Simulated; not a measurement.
# Relaxation around Cu on the Si site in SiO₂

Cu on the Si site in SiO₂, a crystal with space group P3₁21: charge state −1, in a supercell of 72 atoms whose total spin moment was set to 2 μB. The atoms were relaxed with r²SCAN.

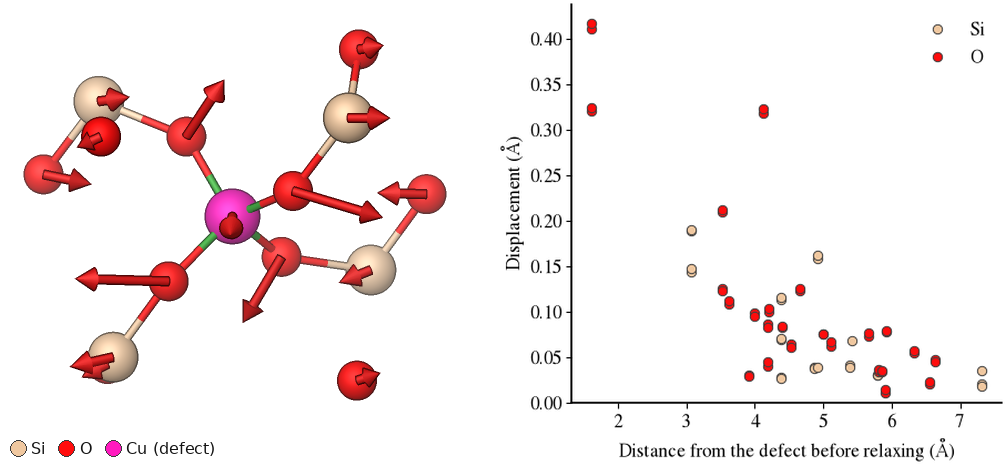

Left: the surroundings of the defect before relaxing, with arrows 4 times as long as the displacements. Right: how far each other atom moves.

The nearest neighbours of the Cu atom are four O. Their distance from it grows from 1.61 to 1.83 Å on average. Most of their motion is sideways. Cu itself leaves the site's centre by 0.22 Å. The largest displacement of another atom is 0.42 Å; beyond 4.9 Å, half the shortest distance between a defect and its periodic image, no atom moves by more than 0.17 Å.

Run time: 5.4 min on 4 threads of Arm Neoverse V2, shared host (relaxation of atoms, r2SCAN, spin-polarised, CuSi23O48, 72 atoms, charge -1, k-mesh 1×1×1, cutoff 500 eV).
